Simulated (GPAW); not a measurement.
# ZnCdS2 (P3m1): G0W0 with GPAW, start to end

Wanted: ground state, empty states, screening and self-energy for ZnCdS2 (P3m1).

Calculated with GPAW 26.7.0; LDA and many-body steps on it, plane waves.

### Step 1. The starting structure

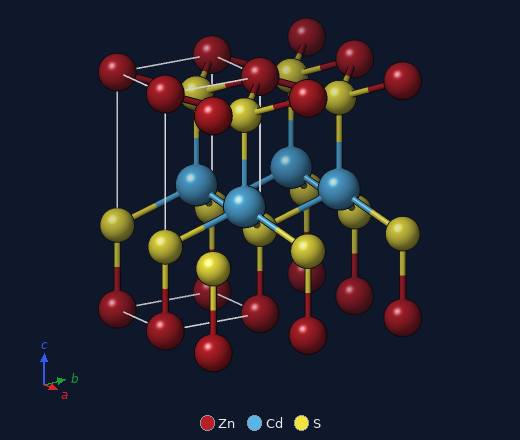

Start, viewed slightly off an axis; zinc red, cadmium blue, sulfur yellow. 2×2×1 cells are drawn. Bonds to atoms that aren't drawn are left out. Some periodic images of atoms are drawn too.

The cell and positions are those that the Materials Project relaxed with its own functionals (PBE, PBE+U or r2SCAN), kept fixed.

### Step 2. Ground state

This step: GPAW 26.7.0; DFT, LDA, plane waves, PAW.

The ground-state density comes first.

The input, run.py:

```python
import json
import numpy as np
from gpaw.mpi import world
from ase import Atoms
from gpaw import GPAW, PW, FermiDirac

atoms = Atoms(['Zn', 'Cd', 'S', 'S'],
    cell=[[4.0108016349, 0.0000000000, 0.0000000000],
      [-2.0054008175, 3.4734561054, 0.0000000000],
      [0.0000000000, 0.0000000000, 6.6306010000]],
    scaled_positions=[[0.0000000000, 0.0000000000, 0.9997640000],
      [0.3333333333, 0.6666666667, 0.5056250000],
      [0.3333333333, 0.6666666667, 0.8920130000],
      [0.0000000000, 0.0000000000, 0.3545980000]],
    pbc=(True, True, True))
calc = GPAW(mode=PW(600),
    xc='LDA',
    kpts={'size': (6, 6, 4), 'gamma': True},
    occupations=FermiDirac(0.001),
    nbands=-8,
    convergence={'density': 1e-6, 'bands': -3},
    maxiter=100,
    txt='gs.txt')
atoms.calc = calc
res = {'energy': atoms.get_potential_energy()}
kpts = calc.get_ibz_k_points()
res['kpts'] = kpts
res['eigenvalues'] = [calc.get_eigenvalues(kpt=k) for k in range(len(kpts))]
res['n_electrons'] = calc.get_number_of_electrons()
calc.write('gs.gpw')

if world.rank == 0:
    with open('result.json', 'w') as f:
        json.dump(res, f, default=lambda x: x.tolist())
```

Command:

```sh
$ mpirun -n 4 gpaw python run.py
```

Numbers of over 12 decimals in the logs are rounded to 6 here.

Output:

```text
__  _  _
 | _ |_)|_||  |
 |__||  | ||/\| - 26.7.0

Input parameters:
  mode=PW(ecut=600.0),
  convergence={'density': 1e-06, 'bands': -3},
  kpts=MonkhorstPack(size=(6, 6, 4), gamma=True),
  maxiter=100,
  nbands=-8,
  occupations=Occupations(name='fermi-dirac', width=0.001, fixmagmom=False),
  xc=XC(name='LDA')
  [... matrices ...]
Diagonalizing LCAO Hamiltonian
Converting LCAO to pw mode

       ZnS

         Cd

       S

Atoms  # Å, Bohr magnetons
|   | symbol |         x |        y |        z |    initial magnetic moments |
| 0 |     Zn |  0.000000 | 0.000000 | 6.629036 | ( 0.0000,  0.0000,  0.0000) |
| 1 |     Cd | -0.000000 | 2.315637 | 3.352598 | ( 0.0000,  0.0000,  0.0000) |
| 2 |      S | -0.000000 | 2.315637 | 5.914582 | ( 0.0000,  0.0000,  0.0000) |
| 3 |      S |  0.000000 | 0.000000 | 2.351198 | ( 0.0000,  0.0000,  0.0000) |

Unit cell  # Å
| periodic |         x |        y |        z |  lengths |     angles |
|      yes |  4.010802 | 0.000000 | 0.000000 | 4.010802 |  90.000000 |
|      yes | -2.005401 | 3.473456 | 0.000000 | 4.010802 |  90.000000 |
|      yes |  0.000000 | 0.000000 | 6.630601 | 6.630601 | 120.000000 |

Number of symmetries: 6
Symmetry operations  # r_c * U_cc + t_c -> r_c
|   | kind |            matrix            |
| 0 |  σ   |  1, 1, 0,  0,-1, 0,  0, 0, 1 |
| 1 |  E   |  1, 0, 0,  0, 1, 0,  0, 0, 1 |
| 2 |  C3  |  0, 1, 0, -1,-1, 0,  0, 0, 1 |
| 3 |  σ   |  0,-1, 0, -1, 0, 0,  0, 0, 1 |
| 4 |  σ   | -1, 0, 0,  1, 1, 0,  0, 0, 1 |
| 5 |  C3  | -1,-1, 0,  1, 0, 0,  0, 0, 1 |

BZ-sampling:
  Number of BZ points: 144
  Number of IBZ points: 24

  Monkhorst-Pack size: [6, 6, 4]
  Monkhorst-Pack shift: [0.083333, 0.083333, 0.125]

K-points  # in reciprocal-cell coordinates
|     |                                coordinates |     weight |
|   0 | (  0.00000000,   0.00000000,   0.00000000) | 0.00694444 |
|   1 | (  0.00000000,   0.00000000,   0.25000000) | 0.01388889 |
|   2 | (  0.00000000,   0.00000000,   0.50000000) | 0.00694444 |
|   3 | (  0.16666667,   0.00000000,  -0.25000000) | 0.04166667 |
|   4 | (  0.16666667,   0.00000000,   0.00000000) | 0.04166667 |
|   5 | (  0.16666667,   0.00000000,   0.25000000) | 0.04166667 |
|   6 | (  0.16666667,   0.00000000,   0.50000000) | 0.04166667 |
|   7 | (  0.33333333,  -0.16666667,   0.00000000) | 0.04166667 |
|   8 | (  0.33333333,  -0.16666667,   0.25000000) | 0.08333333 |
|   9 | (  0.33333333,  -0.16666667,   0.50000000) | 0.04166667 |
| ... |                                            |            |
|  23 | (  0.50000000,   0.50000000,   0.50000000) | 0.02083333 |

Plane wave coefficients: 3114
Cutoff: 600.0 eV

Spin-components: 1 (collinear spins)
Bands:           26
Projectors:      22
Spin-degeneracy: 2
Datatype:        complex128

  Storage: CPU
  Wave functions: 30_221_568 bytes (7_555_392 per core)
  Projectors: 34_871_040 bytes (8_717_760 per core)
  [... matrices ...]
Parallelization:
  kpt:    4
  domain: 1
  band:   1

Density:
  Valence electrons: 36.0
  Components: 1
  Grid points: [24 24 40]
  Charge: 0.0  # |e|

Potential:
  Grid points: [24 24 40]

species:
  Zn:
    name:    Zinc
    Z:       30.0
    valence: 12
    core:    18
    charge:  0.0  # [|e|]
    compensation charges:
      type: gauss
      rc: 0.37  # [Å]
      lmax: 2
    cutoffs:
      filter: 2.14  # [Å]
      core: 2.28  # [Å]
    projectors
    | kind |    occ | energy [eV] | rcut [Å] |
    |   4s |  2.000 |      -6.218 |    1.286 |
    |   4p |  0.000 |      -1.230 |    1.270 |
    |   3d | 10.000 |     -10.426 |    1.180 |
    |    s |        |      20.994 |    1.286 |
    |    p |        |      25.981 |    1.270 |
    |    d |        |      16.786 |    1.180 |

    Using partial waves for Zn as LCAO basis

  Cd:
    name:    Cadmium
    Z:       48.0
    valence: 12
    core:    36
    charge:  0.0  # [|e|]
    compensation charges:
      type: gauss
      rc: 0.38  # [Å]
      lmax: 2
    cutoffs:
      filter: 2.12  # [Å]
      core: 2.62  # [Å]
    projectors
    | kind |    occ | energy [eV] | rcut [Å] |
    |   5s |  2.000 |      -5.950 |    1.191 |
    |   5p |  0.000 |      -1.328 |    1.228 |
    |   4d | 10.000 |     -11.904 |    1.164 |
    |    s |        |      21.261 |    1.191 |
    |    p |        |      25.883 |    1.228 |
    |    d |        |      15.307 |    1.164 |

    Using partial waves for Cd as LCAO basis

  S:
    name:    Sulfur
    Z:       16.0
    valence: 6
    core:    10
    charge:  0.0  # [|e|]
    compensation charges:
      type: gauss
      rc: 0.24  # [Å]
      lmax: 2
    cutoffs:
      filter: 1.77  # [Å]
      core: 1.66  # [Å]
    projectors
    | kind |    occ | energy [eV] | rcut [Å] |
    |   3s |  2.000 |     -17.278 |    0.974 |
    |   3p |  4.000 |      -7.106 |    0.979 |
    |    s |        |       9.933 |    0.974 |
    |    p |        |      20.105 |    0.979 |
    |    d |        |       0.000 |    0.900 |

    Using partial waves for S as LCAO basis

Reference energy: -222473.036242  # eV

eigensolver:
  PPCG
  Converge bands: -3
  niter=2

density mixing:
  MSR1-Mixer
  Pratt-step length: 0.05
  Maximum mixing coefficient: 0.75
  Old densities: 10
  SVD Regularization: 0.005
  Good broyden scale: 1.0
  Trust region scale: 1.0
  Backstep threshold: 4.0
  History deletion threshold: 6.0
  Fourier metric: weight=20.0, sigma=0.015

occupation numbers:
  Fermi-Dirac:
    width: 0.0010  # eV

poisson solver:
  ecut: 4800.0  # eV

xc functional:
  name: None

Initialization done in: 1.450 s

convergence criteria:
- Maximum integral of absolute [dens]ity change: 1e-06 electrons / valence electron
- Maximum [total energy] change in last 3 cyles: 0.0005 eV / valence electron
- Maximum integral of absolute [eigenst]ate change: 4e-08 eV^2 / valence electron
maximum number of iterations: 100

SCF iterations
|iter     |     time |      energy | eigst |  dens |
|iter:   1|  |  -16.503808 | +1.12 |       |
|iter:   2|  |  -16.324833 | -0.68 | -1.17 |
|iter:   3|  |  -15.668037 | -1.02 | -1.22 |
|iter:   4|  |  -15.655327 | -2.31 | -1.75 |
|iter:   5|  |  -15.652575c| -2.80 | -2.18 |
|iter:   6|  |  -15.651266c| -3.47 | -2.56 |
|iter:   7|  |  -15.651277c| -4.70 | -3.18 |
|iter:   8|  |  -15.651282c| -6.06 | -3.63 |
|iter:   9|  |  -15.651283c| -6.89 | -4.17 |
|iter:  10|  |  -15.651283c| -8.06c| -5.02 |
|iter:  11|  |  -15.651283c| -7.56c| -5.43 |
|iter:  12|  |  -15.651283c| -8.57c| -5.96 |
|iter:  13|  |  -15.651283c| -8.69c| -6.31c|

Converged in 13 steps
SCF loop duration: 10.164 s (0.782 s/step)
Energy contributions relative to reference atoms: (reference = -222473.036242)
  [... matrices ...]
Energy contributions:
  Kinetic:          17.746904
  Coulomb:         -16.258498
  Zero:              0.170023
  External:          0.000000
  Xc:              -17.309712
  Entropy:          -0.000000
  Spinorbit:         0.000000
  ----------------------------
  Free energy:     -15.651283
  Extrapolated:    -15.651283

dipole moment: (-12.770609, -16.220922, 17.303932)  # |e|*Ang

Fermi level: 3.308
Eigenvalues  # (at kpt = [0.000, 0.000, 0.000])
| band index |      eig [eV] | occ [0-2] |
|          0 |        -9.497 |     2.000 |
|        ... |               |           |
|         10 |        -2.893 |     2.000 |
|         11 |        -2.893 |     2.000 |
|         12 |        -1.749 |     2.000 |
|         13 |         2.151 |     2.000 |
|         14 |         2.151 |     2.000 |
|         15 |         2.859 |     2.000 |
|         16 |         3.098 |     2.000 |
|         17 |         3.098 |     2.000 |
|         18 |         4.132 |     0.000 |
|         19 |         5.764 |     0.000 |
|         20 |         9.155 |     0.000 |
|         21 |         9.155 |     0.000 |
|         22 |         9.279 |     0.000 |
|         23 |        10.635 |     0.000 |
|         24 |        10.635 |     0.000 |
|         25 |        11.141 |     0.000 |

Gap: 1.034 eV
Transition (v -> c):
  (s=0, k=0, n=17, [0.00, 0.00, 0.00]) -> (s=0, k=0, n=18, [0.00, 0.00, 0.00])
No difference between direct/indirect transitions
# Writing to gs.gpw (mode='')
  [... matrices ...]
```

The job ended after 13 s (4 MPI ranks of Arm Neoverse V1, shared host; peak memory 0.8 GiB; 53 s of CPU time).

This step gave:

* total energy: -15.65 eV
* gap: 1.034 eV
* k of the valence top: 0, 0, 0
* k of the conduction bottom: 0, 0, 0
* least direct gap: 1.034 eV

The gap is direct, at Γ.

### Step 3. Empty states on the mesh, 3×3×2 mesh, 219 bands

The sums over transitions need many empty states on a uniform mesh; this step solves for them.

The input, run.py:

```python
import json
import numpy as np
from gpaw.mpi import world
from gpaw import GPAW

calc = GPAW('gs.gpw').fixed_density(kpts={'size': (3, 3, 2), 'gamma': True},
    nbands=255,
    convergence={'bands': 219},
    txt='nscf.txt')
calc.write('full.gpw', mode='all')
res = {}
kpts = calc.get_ibz_k_points()
res['kpts'] = kpts
res['eigenvalues'] = [calc.get_eigenvalues(kpt=k) for k in range(len(kpts))]
res['n_electrons'] = calc.get_number_of_electrons()

if world.rank == 0:
    with open('result.json', 'w') as f:
        json.dump(res, f, default=lambda x: x.tolist())
```

Command:

```sh
$ mpirun -n 4 gpaw python run.py
```

Output:

```text
Diagonalizing LCAO Hamiltonian
Converting LCAO to pw mode
convergence criteria:
- Maximum integral of absolute [eigenst]ate change: 4e-08 eV^2 / valence electron
maximum number of iterations: 100

SCF iterations
|iter     |     time |      energy | eigst |  dens |
|iter:   1|  |             | +4.58 |       |
|iter:   2|  |             | +3.37 |       |
|iter:   3|  |             | +2.42 |       |
[...]
|iter:  13|  |             | -6.72 |       |
|iter:  14|  |             | -7.14 |       |
|iter:  15|  |             | -7.62c|       |
SCF steps: 15
  __  _  _
 | _ |_)|_||  |
 |__||  | ||/\| - 26.7.0

Input parameters:
  mode=PW(ecut=600.0),
  convergence={'bands': 219},
  gpts=array([24, 24, 40]),
  kpts=MonkhorstPack(size=(3, 3, 2), gamma=True),
  maxiter=100,
  nbands=255,
  occupations=Occupations(name='fermi-dirac', width=0.001, fixmagmom=False),
  parallel={},
  xc=XC(name='LDA')
# Writing to full.gpw (mode='all')
  [... matrices ...]

timing:  # [seconds]
  Total: 0.068  # ━━━━━━━━━━━━━━━━━━━━━━━━━━━━━━━━━━━━━━━━━━━━━━━━━━━━━━━━━━━
```

Run time: 53 s. Hardware: 4 MPI ranks; peak memory 0.88 GiB.

Numbers from this step:

| Item | Value |
| --- | --- |
| gap | 1.034 eV |
| k of the valence top | 0, 0, 0 |
| k of the conduction bottom | 0, 0, 0 |
| least direct gap | 1.034 eV |
| k points computed | 6 |
| lowest point of the top converged band, above the valence top | 88.5946 eV |

On this mesh the gap is 1.034 eV.

### Step 4. Screening and self-energy, 3×3×2 mesh, 97 bands, screening to 60 eV

Now the one-shot GW correction: screening in the RPA, then the self-energy of the levels asked for.

This step: G0W0 on LDA, plane waves, PAW.

The input, run.py:

```python
import json
import numpy as np
from gpaw.mpi import world
from gpaw.response.g0w0 import G0W0

gw = G0W0('full.gpw',
    filename='gw',
    kpts=[0],
    bands=(16, 20),
    ecut=60,
    nbands=97,
    integrate_gamma='WS',
    ppa=True)
gw.calculate()
res = {mode: {k: v for k, v in r.items() if k != 'sigma_eskwn'}
       for mode, r in gw.all_results.items()}

if world.rank == 0:
    with open('result.json', 'w') as f:
        json.dump(res, f, default=lambda x: x.tolist())
```

Command:

```sh
$ mpirun -n 4 gpaw python run.py
```

Output:

```text
Using integrator: PointIntegrator
FrequencyGridDescriptor(from 0.000+0.000j to 0.000+27.211j eV, 2 points)
Nonperiodic BCs:  [False False False]
Using integrator: PointIntegrator
FrequencyGridDescriptor(from 0.000+0.000j to 0.000+27.211j eV, 2 points)
Nonperiodic BCs:  [False False False]
  ___  _ _ _
 |   || | | |
 | | || | | |
 |__ ||_____|
 |___|

BZ k-points: Symmetries present (total): 6

  [... matrices ...]
18 k-points: 3 x 3 x 2 Monkhorst-Pack grid + [0.000000,0.000000,1/4]
6 k-points in the irreducible part of the Brillouin zone
       k-points in crystal coordinates                weights
   0:     0.00000000    0.00000000    0.00000000          1/18
   1:     0.00000000    0.00000000    0.50000000          1/18
   2:     0.33333333    0.00000000    0.00000000          6/18
   3:     0.33333333    0.00000000    0.50000000          6/18
   4:     0.33333333    0.33333333    0.00000000          2/18
   5:     0.33333333    0.33333333    0.50000000          2/18

Distributing spins, k-points and bands (1 x 1 x 4) over 4 processes
Number of blocks: 1

Quasi particle states:
k-points (IBZ indices): [0]
Band range: (16, 20)
  [... matrices ...]
Computational parameters:
Plane wave cut-off: 60 eV
Number of bands: 97
Coulomb cutoff: None
Broadening: 0.1 eV

fxc modes: GW
Kernel: RPA
Using Godby-Needs plasmon-pole approximation:
  Fitting energy: i*E0, E0 = 1.000 Hartree
Summing all q:

Calculating screened Coulomb potential
No Coulomb truncation
FrequencyGridDescriptor(from 0.000+0.000j to 0.000+27.211j eV, 2 points)
Removing empty qpoint cache files...

Calculating chi0 body with:
    Ground state adapter containing:
    Number of spins: 1
    Number of kpoints: 18
    Number of irreducible kpoints: 6
    Number of completely occupied states: 18
    Number of partially occupied states: 18
    Occupied states memory: 6.328125 M / cpu

    Linear response parametrization:
    q_c: [0.0, 0.0, 0.0]
    Number of frequency points: 2
    Planewave cutoff: 60.0
    Number of bands: 97
    Number of planewaves: 99
    Broadening (eta): 1e-06
    comm.size: 4
    kncomm.size: 4
    blockcomm.size: 1

    Memory estimate of potentially large arrays:
        chi0_wGG: 0.299103 M / cpu
Integrating chi0 body.

Symmetries of q_c:
    Direct symmetries (Uq -> q): 6
    Indirect symmetries (TUq -> q): 6
In total 12 allowed symmetries.

  [... matrices ...]
6 groups of equivalent kpoints. 66.666667% reduction.

Integral kind: response function
Integrating chi0 head and wings.

Symmetries of q_c:
    Direct symmetries (Uq -> q): 6
    Indirect symmetries (TUq -> q): 6
In total 12 allowed symmetries.

  [... matrices ...]
6 groups of equivalent kpoints. 66.666667% reduction.

Integral kind: response function wings

Calculating chi0 body with:
    Ground state adapter containing:
    Number of spins: 1
    Number of kpoints: 18
    Number of irreducible kpoints: 6
    Number of completely occupied states: 18
    Number of partially occupied states: 18
    Occupied states memory: 6.328125 M / cpu

[... the further q-points ...]

Results:
f:      Occupation numbers
eps:     KS-eigenvalues [eV]
vxc:     KS vxc [eV]
exx:     Exact exchange [eV]
sigma:   Self-energies [eV]
dsigma:  Self-energy derivatives
Z:       Renormalization factors
qp:      QP-energies [eV]

k-point 0 (0): (0.000, 0.000, 0.000)                GW
band       f     eps     vxc     exx   sigma  dsigma       Z      qp
                                                                   GW
  16   1.000   3.098 -18.459 -21.401   2.706  -0.285   0.778   2.914
  17   1.000   3.098 -18.459 -21.401   2.705  -0.285   0.778   2.914
  18   0.000   4.132 -13.452  -8.896  -3.403  -0.244   0.804   5.060
  19   0.000   5.764 -13.285  -8.351  -3.663  -0.245   0.803   6.785
```

Elapsed: 16 s, on 4 MPI ranks; peak memory 1.5 GiB.

Numbers from this step:

```yaml
g0w0_gap_on_the_points_computed: 2.146 eV
least_direct_g0w0_gap_on_the_computed_points: 2.146 eV
z_at_the_valence_top: 0.7780
z_at_the_conduction_bottom: 0.8041
starting_gap_on_the_mesh: 1.034 eV
k_of_the_valence_top: 0, 0, 0
k_of_the_conduction_bottom: 0, 0, 0
```

The gap on the mesh goes from 1.03 eV to 2.15 eV, a correction of +1.11 eV.

Limits: finite bands, cutoff and mesh; no spin-orbit coupling; coarse k mesh. v1 is the top filled band, c1 the lowest empty one. The levels before and after the correction (eV, zero at the valence-band top of each column):

```csv
,conduction bottom,valence top
Kohn-Sham,1.03,0.00
G0W0,2.15,0.00
```

```csv
,level,energy (eV)
Kohn-Sham,Γ v2-v1,0.000
Kohn-Sham,Γ c1,1.034
Kohn-Sham,Γ c2,2.666
G0W0,Γ v2-v1,0.000
G0W0,Γ c1,2.146
G0W0,Γ c2,3.871
```

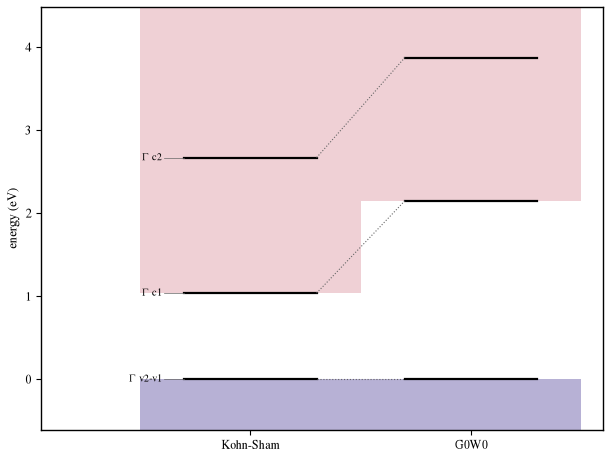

Levels before and after the correction. Shaded: valence and conduction bands.

### Step 5. Where the time went

Times are wall times on 4 MPI ranks of Arm Neoverse V1, shared host, good to a factor of about two.

```csv
step,time,share,memory (GiB)
ground state,13 s,16 %,0.8
empty states on the mesh,53 s,64 %,0.88
screening and self-energy,16 s,20 %,1.5
```

### Step 6. Results

```
LDA gap              : 1.03 eV, direct
G0W0 gap on the mesh : 2.15 eV
GW settings          : 3×3×2 mesh, 97 bands, screening to 60 eV, Godby-Needs plasmon pole
known limits         : not at the basis limit; no spin-orbit coupling; coarse k mesh
```

**Reading.** G0W0 moves the gap on the mesh from 1.03 eV to 2.15 eV (+1.11 eV), with Z of 0.78 and 0.80 at the edges. Only 1 of the mesh's irreducible points was corrected, so a valley elsewhere could overtake. The dearest step here is «empty states on the mesh». Bands and cutoff are finite, so the gap is not at the basis limit. The miss can reach some tenths of an eV and take either sign; the mesh is an error of its own. These stock PAW sets were not made for GW. In the G0W0 run levels were corrected at 1 k point alone, so a gap called «on the mesh» is the least over those, and an edge elsewhere would be missed. The 3×3×2 mesh is coarse for this cell, which bears on the long-range parts of exchange and screening. The many-body steps are scalar-relativistic: spin-orbit coupling is not in them.

[Paths, hosts, dates, memory and timing lines, banners, echoed tables and standing remarks are left out of the program output.]

[Logs are printed without paths, hosts, clocks, repeated set-up lines and the standing remarks that a program may print on its own settings, such as how far it seeks lower states.]

[Runs of the session that timed out or met a known fault of the program may be left out.]

[Hosts, paths, dates, database ids (printed as entryN), source tags and the programs' standing remarks are cut or masked in the printed files.]
